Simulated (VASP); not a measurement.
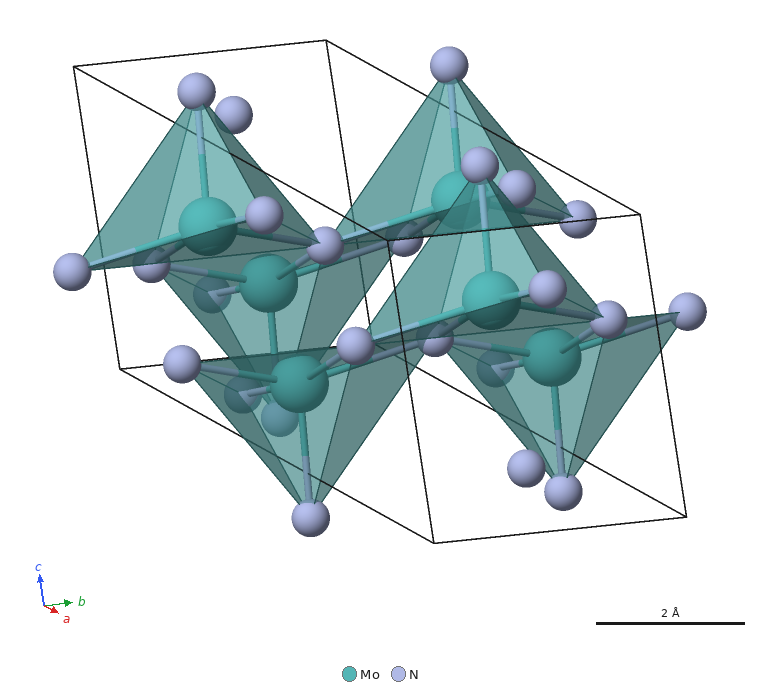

Figure 1. The input geometry (polyhedral view of the cell 2 times as large as that of the calculation, set on its symmetry axes, seen slightly off an axis; polyhedra are completed across the faces of the cell). An atom can appear more than once, as a periodic image.

# Single-point calculation of MoN2 (part 1 of 2)

MoN2 (C2/m, 6 atoms in the cell), computed with Kohn-Sham DFT of a periodic cell, PBE, spin-orbit coupling, VASP PAW PBE potentials, recommended, no spin polarisation (VASP 6.6.1).

The structure derives from a Materials Project entry. It belongs to a series of runs on one base structure; here: grid = ENCUT=400 k=4x4x4 EDIFF=1e-07 PREC=Accurate LASPH=True LREAL=False SIGMA=0.02.

**INCAR**
```
SYSTEM = MoN2
PREC = Accurate ; ENCUT = 400
EDIFF = 1E-7 ; ISMEAR = 0
SIGMA = 0.02 ; LREAL = .FALSE.
LASPH = .TRUE. ; NELM = 100
ALGO = Normal ; ISIF = 2
LWAVE = .FALSE. ; LCHARG = .FALSE.
MAGMOM = 0 0 0 0 0 0 0 0 0 0 0 0 0 0 0 0 0 0 ; LORBIT = 11
LSORBIT = .TRUE. ; GGA_COMPAT = .FALSE.
LMAXMIX = 4 ; GGA = PE
NBANDS = 64
```

**KPOINTS**
```
Automatic mesh
0
G
  4 4 4
  0 0 0
```

**POSCAR**
```
MoN2
1.0
    5.3647070000     -1.8690040000      0.0000000000
    5.3647070000      1.8690040000      0.0000000000
   -1.5857620000      0.0000000000      3.8732050000
Mo N
2 4
Direct
    0.6168460000      0.6168460000      0.3078430000
    0.3831540000      0.3831540000      0.6921570000
    0.5849950000      0.5849950000      0.8449120000
    0.4150050000      0.4150050000      0.1550880000
    0.8334050000      0.8334050000      0.5565300000
    0.1665950000      0.1665950000      0.4434700000
```

Run on 1 thread of Intel Xeon (Granite Rapids), 64 GiB of memory available, shared host.

Command:
```bash
cat potpaw_PBE.64/Mo_sv/POTCAR potpaw_PBE.64/N/POTCAR > POTCAR
mpirun -np 1 vasp_ncl > vasp.out
```

**OSZICAR**
```
N       E                     dE             d eps       ncg     rms          rms(c)
DAV:   1     0.406683776127E+03    0.40668E+03   -0.25106E+04  3272   0.122E+03
DAV:   2    -0.466667490328E+02   -0.45335E+03   -0.43088E+03  3648   0.391E+02
DAV:   3    -0.705982580429E+02   -0.23932E+02   -0.23563E+02  3768   0.891E+01
DAV:   4    -0.710248553077E+02   -0.42660E+00   -0.42546E+00  3648   0.116E+01
DAV:   5    -0.710340852403E+02   -0.92299E-02   -0.92257E-02  3640   0.150E+00    0.630E+01
DAV:   6    -0.608553667956E+02    0.10179E+02   -0.98941E+01  3336   0.593E+01    0.219E+01
DAV:   7    -0.568890344641E+02    0.39663E+01   -0.39211E+01  3272   0.409E+01    0.181E+01
DAV:   8    -0.550218527344E+02    0.18672E+01   -0.35284E+00  3432   0.140E+01    0.337E+00
DAV:   9    -0.550019002911E+02    0.19952E-01   -0.35801E-01  4064   0.339E+00    0.203E+00
DAV:  10    -0.549961392282E+02    0.57611E-02   -0.42197E-02  3440   0.124E+00    0.952E-01
DAV:  11    -0.549933125530E+02    0.28267E-02   -0.58557E-03  3760   0.573E-01    0.242E-01
DAV:  12    -0.549932919181E+02    0.20635E-04   -0.14826E-03  3592   0.260E-01    0.913E-02
DAV:  13    -0.549933362248E+02   -0.44307E-04   -0.23289E-04  3584   0.105E-01    0.396E-02
DAV:  14    -0.549933543354E+02   -0.18111E-04   -0.47549E-05  3576   0.427E-02    0.221E-02
DAV:  15    -0.549933626457E+02   -0.83103E-05   -0.23963E-05  3672   0.317E-02    0.226E-02
DAV:  16    -0.549933594567E+02    0.31890E-05   -0.11351E-05  3424   0.241E-02    0.939E-03
DAV:  17    -0.549933592337E+02    0.22296E-06   -0.16586E-06  3136   0.850E-03    0.166E-03
DAV:  18    -0.549933593711E+02   -0.13735E-06   -0.33818E-07  3552   0.353E-03    0.173E-03
DAV:  19    -0.549933594510E+02   -0.79912E-07   -0.37313E-08  1968   0.151E-03
   1 F= -.54993359E+02 E0= -.54992883E+02  d E =-.952121E-03  mag=    -0.0000    -0.0004    -0.0000
```

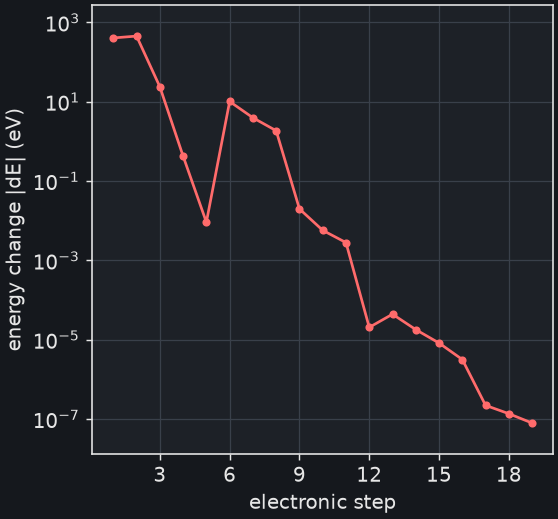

Figure 2. Convergence of the self-consistent field: energy change |dE| against the electronic step. It takes 19 electronic steps. The density is held fixed in the first few steps, and dE rises again when its update begins.

**Parts of OUTCAR**
```
SYSTEM = MoN2
   PREC = Accurate
   ENCUT = 400
   EDIFF = 1E-7
   ISMEAR = 0
   LREAL = .FALSE.
   LASPH = .TRUE.
   NELM = 100
   ISIF = 2
   LORBIT = 11
   LSORBIT = .TRUE.
   GGA = PE

 Found     24 irreducible k-points:

 Following reciprocal coordinates:
            Coordinates               Weight
  0.000000  0.000000  0.000000      1.000000
  0.250000 -0.000000  0.000000      4.000000
  0.500000 -0.000000  0.000000      2.000000
  0.250000  0.250000  0.000000      2.000000
  0.500000  0.250000  0.000000      4.000000
 -0.250000  0.250000  0.000000      2.000000
   k-points           NKPTS =     24   k-points in BZ     NKDIM =     24   number of bands    NBANDS=     64
   number of dos      NEDOS =    301   number of ions     NIONS =      6
   total plane-waves  NPLWV =  44800
   dimension x,y,z NGX =    40 NGY =   40 NGZ =   28
   dimension x,y,z NGXF=    80 NGYF=   80 NGZF=   56
   ions per type =               2   4
   NGX,Y,Z   is equivalent  to a cutoff of  11.71, 11.71, 11.12 a.u.
   NGXF,Y,Z  is equivalent  to a cutoff of  23.41, 23.41, 22.24 a.u.
 SYSTEM =  MoN2
   PREC   = accura    normal or accurate (medium, high low for compatibility)
   ISTART =      0    job   : 0-new  1-cont  2-samecut
   ICHARG =      2    charge: 1-file 2-atom 10-const
   ISPIN  =      1    spin polarized calculation?
   LNONCOLLINEAR =      T non collinear calculations
   LSORBIT =      T    spin-orbit coupling
   LASPH  =      T    aspherical Exc in radial PAW
   ENCUT  =  400.0 eV  29.40 Ry    5.42 a.u.   9.26  9.26  6.83*2*pi/ulx,y,z
   NELM   =    100;   NELMIN=  2; NELMDL= -5     # of ELM steps
   EDIFF  = 0.1E-06   stopping-criterion for ELM
   LREAL  =      F    real-space projection
   EDIFFG = 0.1E-05   stopping-criterion for IOM
   NSW    =      0    number of steps for IOM
   IBRION =     -1    ionic relax: 0-MD 1-quasi-New 2-CG
   NFREE  =      0    steps in history (QN), initial steepest desc. (CG)
   ISIF   =      2    stress and relaxation
   ISYM   =      2    0-nonsym 1-usesym 2-fastsym
   POTIM  = 0.5000    time-step for ionic-motion
   TEBEG  =    0.0;   TEEND  =   0.0 temperature during run
   PSTRESS=    0.0 pullay stress
   NELECT =      48.0000    total number of electrons
   NUPDOWN=      -1.0000    fix difference up-down
   EMIN   =  10.00;   EMAX   =-10.00  energy-range for DOS
   EFERMI =   0.00;   METHOD = LEGACY
   ISMEAR =     0;   SIGMA  =   0.02  broadening in eV -4-tet -1-fermi 0-gaus
   EFERMI_NEDOS =   21; number of points for ismear=-14 and -15
   IALGO  =     38    algorithm
   IMIX   =      4    mixing-type and parameters
     AMIX     =   0.40;   BMIX     =  1.00
     AMIX_MAG =   1.60;   BMIX_MAG =  1.00
  volume/ion in A,a.u.               =      12.95        87.36
  Fermi-wavevector in a.u.,A,eV,Ry     =   1.394450  2.635129 26.456411  1.944491
  Thomas-Fermi vector in A             =   2.517998
   LORBIT       =     11    0 simple, 1 ext, 2 COOP (PROOUT), +10 PAW based schemes
   GGA     = PE    functional components
   LHFCALC =     F    Hartree Fock is set to
   AEXX    =    0.0000 exact exchange contribution
   IVDW    =     0    specifies the selected vdW correction
   LEPSILON=     F    determine dielectric tensor
   LRPA    =     F    only Hartree local field effects (RPA)
 Gauss-broadening in eV      SIGMA  =   0.02
  energy-cutoff  :      400.00
  volume of cell :       77.67
 maximum number of plane-waves:      2844
 NGX is ok and might be reduce to    40
   NGX = 19   NGY = 19   NGZ = 13

 number of electron      48.0000000 magnetization       0.0000000      0.0008205      0.0000000

 number of electron      48.0000000 magnetization      -0.0000000     -0.0004944     -0.0000000

 number of electron      48.0000000 magnetization       0.0000000     -0.0003532     -0.0000000

 number of electron      48.0000000 magnetization       0.0000000     -0.0003532      0.0000000

 Free energy of the ion-electron system (eV)
  ---------------------------------------------------
  ext. energy  EPLUGINS =         0.00000000
  ---------------------------------------------------
  free energy    TOTEN  =       -54.99335945 eV

  energy without entropy =      -54.99240733  energy(sigma->0) =      -54.99288339

 E-fermi :   5.4118     XC(G=0): -10.8758     alpha+bet :-12.5199

 val. band max:        5.3951605064   @ k =  -0.2500  -0.2500   0.2500
 cond. band min:       5.4216408498   @ k =   0.5000   0.5000   0.2500
 fundamental gap:      0.0264803435
 Fermi energy:         5.4117870782

 k-point     1 :       0.0000    0.0000    0.0000
  band No.  band energies     occupation
      1     -56.5273      1.00000
      2     -56.5266      1.00000
      3     -56.4660      1.00000
      4     -56.4653      1.00000
      5     -32.3475      1.00000
      6     -32.3473      1.00000
      7     -32.1667      1.00000
      8     -32.1666      1.00000
      9     -30.0909      1.00000
     10     -30.0906      1.00000
     11     -29.7897      1.00000
     12     -29.7895      1.00000
     13     -29.7549      1.00000
     14     -29.7549      1.00000
     15     -29.6759      1.00000
     16     -29.6758      1.00000
     17      -9.6032      1.00000
     18      -9.6026      1.00000
     19      -8.5340      1.00000
     20      -8.5335      1.00000
     21      -8.0614      1.00000
     22      -8.0607      1.00000
     23      -7.6955      1.00000
     24      -7.6947      1.00000
     25      -0.3874      1.00000
     26      -0.3873      1.00000
     27       0.4425      1.00000
     28       0.4426      1.00000
     29       0.9912      1.00000
     30       0.9912      1.00000
     31       1.4027      1.00000
     32       1.4029      1.00000
     33       1.8398      1.00000
     34       1.8400      1.00000
     35       2.1432      1.00000
     36       2.1435      1.00000
     37       2.8307      1.00000
     38       2.8314      1.00000
     39       3.3449      1.00000
     40       3.3450      1.00000
     41       3.7839      1.00000
     42       3.7841      1.00000
     43       3.8846      1.00000
     44       3.8849      1.00000
     45       4.7078      1.00000
     46       4.7093      1.00000
     47       4.7188      1.00000
     48       4.7193      1.00000
     49       5.4649      0.00009
     50       5.4658      0.00007
     51       6.9961      0.00000
     52       6.9964      0.00000
     53       7.2751      0.00000
     54       7.2753      0.00000
     55       7.8573      0.00000
     56       7.8573      0.00000
     57       9.2882      0.00000
     58       9.2882      0.00000
     59       9.6651      0.00000
     60       9.6652      0.00000

 k-point     2 :       0.2500   -0.0000    0.0000
  band No.  band energies     occupation
      1     -56.5227      1.00000
      2     -56.5220      1.00000
      3     -56.4680      1.00000
      4     -56.4674      1.00000
      5     -32.3419      1.00000
      6     -32.3418      1.00000
      7     -32.1876      1.00000
      8     -32.1874      1.00000
      9     -30.0793      1.00000
     10     -30.0791      1.00000
     11     -29.8152      1.00000
     12     -29.8150      1.00000
     13     -29.7672      1.00000
     14     -29.7671      1.00000
     15     -29.7054      1.00000
     16     -29.7052      1.00000
     17      -9.1900      1.00000
     18      -9.1895      1.00000
     19      -8.4158      1.00000
     20      -8.4153      1.00000
     21      -7.8961      1.00000
     22      -7.8954      1.00000
     23      -7.4507      1.00000
     24      -7.4498      1.00000
     25      -0.2656      1.00000
     26      -0.2655      1.00000
     27      -0.0924      1.00000
     28      -0.0923      1.00000
     29       0.8540      1.00000
     30       0.8541      1.00000
     31       1.1693      1.00000
     32       1.1694      1.00000
     33       1.9868      1.00000
     34       1.9871      1.00000
     35       2.1169      1.00000
     36       2.1172      1.00000
     37       2.1733      1.00000
     38       2.1735      1.00000
     39       2.7335      1.00000
     40       2.7338      1.00000
     41       3.6698      1.00000
     42       3.6704      1.00000
     43       4.0517      1.00000
     44       4.0520      1.00000
     45       4.3772      1.00000
     46       4.3776      1.00000
     47       4.7874      1.00000
     48       4.7880      1.00000
     49       6.6492      0.00000
     50       6.6495      0.00000
     51       7.2358      0.00000
     52       7.2359      0.00000
     53       7.2992      0.00000
     54       7.2996      0.00000
     55       7.5201      0.00000
     56       7.5202      0.00000
     57       7.9260      0.00000
     58       7.9261      0.00000
     59       8.7131      0.00000
     60       8.7132      0.00000

 k-point     3 :       0.5000   -0.0000    0.0000
  band No.  band energies     occupation
      1     -56.5176      1.00000
      2     -56.5169      1.00000
      3     -56.4705      1.00000
      4     -56.4698      1.00000
      5     -32.3340      1.00000
      6     -32.3338      1.00000
      7     -32.2107      1.00000
      8     -32.2106      1.00000
      9     -30.0649      1.00000
     10     -30.0646      1.00000
     11     -29.8491      1.00000
     12     -29.8488      1.00000
     13     -29.7701      1.00000
     14     -29.7700      1.00000
     15     -29.7371      1.00000
     16     -29.7367      1.00000
     17      -8.7831      1.00000
     18      -8.7827      1.00000
     19      -8.3341      1.00000
     20      -8.3336      1.00000
     21      -7.4903      1.00000
     22      -7.4894      1.00000
     23      -7.3603      1.00000
     24      -7.3594      1.00000
     25       0.1054      1.00000
     26       0.1056      1.00000
     27       0.4013      1.00000
     28       0.4014      1.00000
     29       0.4342      1.00000
     30       0.4343      1.00000
     31       0.9411      1.00000
     32       0.9413      1.00000
     33       1.0572      1.00000
     34       1.0572      1.00000
     35       1.8105      1.00000
     36       1.8108      1.00000
     37       1.9827      1.00000
     38       1.9828      1.00000
     39       2.2591      1.00000
     40       2.2594      1.00000
     41       3.2687      1.00000
     42       3.2691      1.00000
     43       3.9740      1.00000
     44       3.9750      1.00000
     45       4.3123      1.00000
     46       4.3126      1.00000
     47       4.3809      1.00000
     48       4.3814      1.00000
     49       6.5565      0.00000
     50       6.5570      0.00000
     51       6.7664      0.00000
     52       6.7668      0.00000
     53       7.1961      0.00000
     54       7.1964      0.00000
     55       7.4611      0.00000
     56       7.4612      0.00000
     57       9.0410      0.00000
     58       9.0415      0.00000
     59       9.4927      0.00000
     60       9.4929      0.00000

 k-point     4 :       0.2500    0.2500    0.0000
  band No.  band energies     occupation
      1     -56.5213      1.00000
      2     -56.5206      1.00000
      3     -56.4721      1.00000
      4     -56.4714      1.00000
      5     -32.3247      1.00000
      6     -32.3245      1.00000
      7     -32.1864      1.00000
      8     -32.1863      1.00000
      9     -30.0562      1.00000
     10     -30.0559      1.00000
     11     -29.7997      1.00000
     12     -29.7995      1.00000
     13     -29.7615      1.00000
     14     -29.7615      1.00000
     15     -29.7005      1.00000
     16     -29.7005      1.00000
     17      -9.3722      1.00000
     18      -9.3715      1.00000
     19      -8.4919      1.00000
     20      -8.4914      1.00000
     21      -8.2588      1.00000
     22      -8.2582      1.00000
     23      -7.8185      1.00000
     24      -7.8177      1.00000
     25      -0.0761      1.00000
     26      -0.0760      1.00000
     27       0.2243      1.00000
     28       0.2244      1.00000
     29       0.7965      1.00000
     30       0.7966      1.00000
     31       0.9122      1.00000
     32       0.9123      1.00000
     33       2.3099      1.00000
     34       2.3101      1.00000
     35       2.4978      1.00000
     36       2.4984      1.00000
     37       2.8883      1.00000
     38       2.8887      1.00000
     39       3.2713      1.00000
     40       3.2713      1.00000
     41       3.7882      1.00000
     42       3.7885      1.00000
     43       3.9552      1.00000
     44       3.9555      1.00000
     45       4.4256      1.00000
     46       4.4265      1.00000
     47       4.8910      1.00000
     48       4.8922      1.00000
     49       5.2247      1.00000
     50       5.2258      1.00000
     51       7.0112      0.00000
     52       7.0117      0.00000
     53       7.3672      0.00000
     54       7.3674      0.00000
     55       7.7989      0.00000
     56       7.7989      0.00000
     57       9.3775      0.00000
     58       9.3775      0.00000
     59       9.6828      0.00000
     60       9.6828      0.00000
```

Timing: the PBE single point with spin-orbit coupling behind this (6 atoms in its input) took 3 min of wall time on one MPI rank of Intel Xeon 6975P-C (Granite Rapids). The machine was shared, so the time is rough.
